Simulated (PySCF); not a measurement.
**OH (SMILES [OH]) at U-r2SCAN/aug-cc-pVTZ**

Aim: the vertical doublet–quartet gap of OH at U-r2SCAN/aug-cc-pVTZ, from 2 runs. 

The results are computed with PySCF 2.14.0.

2 further runs of the same task are left out: 2 set aside as unsound or not needed.

**Experimental background.**

The best established values for the free radical concern the A ²Σ⁺–X ²Π transition. Comb-referenced laser-induced fluorescence on a cold molecular beam puts the v = 0 origin of A at 971954529.2 MHz for ¹⁶OH and at 973940524.8 MHz for ¹⁶OD, the latter with errors of 0.021 and 0.062 MHz [1]. These are origins of an effective Hamiltonian written in N². The stretch is softer in A than in X, so zero-point energy lowers the origin by roughly 280 cm⁻¹ in OH and 200 cm⁻¹ in OD relative to the difference between the potential minima.

For OD, a fit to earlier term values gives 32528.873 cm⁻¹, counted from the lowest X level [2]. This is about 42 cm⁻¹ above the beam value because the zero of energy differs.

The rotational constants of A (v = 0) are 508601.5809 ± 0.0053 MHz for OH and 271124.841 ± 0.013 MHz for OD [1]. For X (v = 0), a global fit from earlier work gives 555661.4693 and 296158.6891 MHz [1], while another set based on earlier data has 18.5504 and 9.8831 cm⁻¹ [2]. The two OH values differ by about 0.016 cm⁻¹, probably through the form of the Hamiltonian. The spin-orbit constant of X in OH, also from earlier data, is −139.0746 cm⁻¹ [2].

Hyperfine constants of A (v = 0) come from fits that join the beam lines to earlier splittings. For the proton, b_F is 772.077 ± 0.026 MHz and c is 161.732 ± 0.068 MHz; for the deuteron they are 118.468 ± 0.020 and 24.863 ± 0.056 MHz, with eQq₀ = 0.277 ± 0.026 MHz [1]. The ratios of H to D, near 6.5, are those expected from the nuclear moments.

The D ²Σ⁻ state was measured by vacuum-ultraviolet Fourier-transform absorption in discharges through water vapour and helium. Counted from the lowest X level, its v = 0 and v = 1 origins are 81798.3457 ± 0.0084 and 84361.745 ± 0.033 cm⁻¹ in OH, and 81904.8700 ± 0.0092 and 83813.5024 ± 0.0059 cm⁻¹ in OD [2]. The vibrational intervals are thus 2563.40 and 1908.63 cm⁻¹. In OD, B is 8.22893 ± 0.00045 cm⁻¹ for v = 0 and 8.0568 ± 0.0059 cm⁻¹ for v = 1 [2].

Matrix values are less direct. The OH stretch lies at 3548.5 cm⁻¹ in irradiated, carbon-doped solid argon at 10 K [4]. A harmonic frequency for the free radical should be roughly 190 cm⁻¹ higher, mostly through anharmonicity, with some 20 cm⁻¹ due to the matrix. In solid neon at 7 K, OH from photolysed trace water shows sharp lines at 308 and 283 nm [3], which match the 0–0 and 1–0 bands of A–X.

The most doubtful value for structural comparison is B = 15.201 ± 0.014 cm⁻¹ for D (v = 0) in OH, a locally perturbed level fitted with higher-order terms [2]. It is about two per cent below what mass scaling from OD gives.

Sources

[1] "Precision spectra of $A\, ^2\Sigma^+,v'=0 \leftarrow X\, ^2\Pi_{3/2},v''=0,J''=3/2$ transitions in $^{16}$OH and $^{16}$OD" (2018, arXiv:1805.10194)
[2] "High-resolution one-photon absorption spectroscopy of the $D\,{}^2\Sigma^- \leftarrow X\,{}^2\Pi$ system of radical OH and OD" (2017, arXiv:1709.02509)
[3] "Can neutral and ionized PAHs be carriers of the UV extinction bump and the diffuse interstellar bands?" (2011, arXiv:1108.2972)
[4] "Laboratory experiments on the low temperature formation of carbonaceous grains in the ISM" (2017, arXiv:1710.08445)

This is context; the session makes no direct comparison.

**1. The structure to begin with**

OH: 2 atoms, total charge 0, spin state doublet. SMILES: `[OH]`. The shape is that of a PBE0-D4/def2-TZVP optimisation.

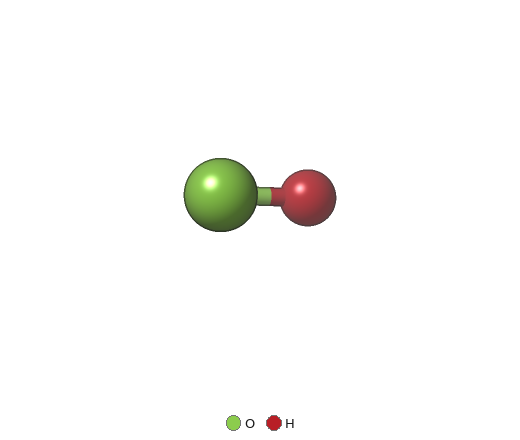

The structure, seen from a chosen angle (oxygen green, hydrogen red).

**2. A single-point energy at U-r2SCAN/aug-cc-pVTZ**

Input file geometry.xyz:

```xyz
2
HO
O      0.415880    -0.133150     0.214550
H     -0.415880     0.133150    -0.214550
```

Input file run.py:

```python
from pyscf import gto, dft

system = gto.M(
    atom='geometry.xyz',
    basis='aug-cc-pvtz',
    verbose=3,
    spin=1,
    max_memory=1860,
)

mf = dft.UKS(system)
mf.xc = 'r2scan'
mf.conv_tol = 1e-10
mf.grids.level = 5
mf.kernel()
if not mf.converged:
    mf = mf.newton().run(mf.mo_coeff, mf.mo_occ)

energy = mf.e_tot
print('E(%s) = %.9f' % ('R2SCAN', energy))
```

Run with:

```console
$ OMP_NUM_THREADS=1 python run.py
```

Output:

```text
WARN: HOMO -0.378815594620615 >= LUMO -0.37881559462062

converged SCF energy = -75.7293852425297  <S^2> = 0.75397786  2S+1 = 2.0039739
E(R2SCAN) = -75.729385243
```

It took 9.6 s on 1 thread of Arm Neoverse V2, shared host; peak memory 0.36 GiB.

**3. The quartet, same level**

Input file calc.py:

```python
from pyscf import gto, dft

mol = gto.Mole()
mol.atom = 'O 0.415880 -0.133150 0.214550; H -0.415880 0.133150 -0.214550'
mol.verbose = 3
mol.max_memory = 1860
mol.basis = 'aug-cc-pvtz'
mol.spin = 3
mol.build()

mf = dft.UKS(mol, xc='r2scan')
mf.grids.level = 5
mf.conv_tol = 1e-10
mf.kernel()
if not mf.converged:
    mf = mf.newton().run(mf.mo_coeff, mf.mo_occ)

energy = mf.e_tot
print('E(%s) = %.9f' % ('R2SCAN', energy))
```

Run with:

```console
$ OMP_NUM_THREADS=1 python calc.py
```

Output:

```text
WARN: HOMO -0.0041393980648774 >= LUMO -0.378815614799048

WARN: HOMO -0.15820476055192 >= LUMO -0.535231056772034

WARN: HOMO -0.111422508658045 >= LUMO -0.392473716150719

WARN: HOMO -0.100340943350698 >= LUMO -0.367742733969694

WARN: HOMO -0.104104183662578 >= LUMO -0.371870975383096

WARN: HOMO -0.104138499275932 >= LUMO -0.372812042555015

WARN: HOMO -0.10413353845885 >= LUMO -0.372769045142587

WARN: HOMO -0.104136676977854 >= LUMO -0.372772802786085

WARN: HOMO -0.104133706685005 >= LUMO -0.37276982882262

WARN: HOMO -0.104134374251187 >= LUMO -0.372770685858973

converged SCF energy = -75.4534842048452  <S^2> = 3.7545344  2S+1 = 4.0022666
E(R2SCAN) = -75.453484205
```

Wall time 11 s (1 thread of Arm Neoverse V2, shared host); peak memory 0.36 GiB.

**4. Outcome**

At U-r2SCAN/aug-cc-pVTZ:

```
                                        quantity         value
                           doublet: total energy  -75.72939 Eh
                          doublet: dipole moment        1.64 D
     doublet: HOMO energy (highest over α and β)      -7.74 eV
      doublet: LUMO energy (lowest over α and β)      -5.40 eV
                                   doublet: ⟨S²⟩         0.754
                           quartet: total energy  -75.45348 Eh
                          quartet: dipole moment        3.06 D
     quartet: HOMO energy (highest over α and β)      -2.83 eV
                                   quartet: ⟨S²⟩         3.755
vertical energy of the quartet above the doublet      7.508 eV
```

In words: At this shape the quartet lies 7.51 eV (724 kJ/mol) above the doublet.
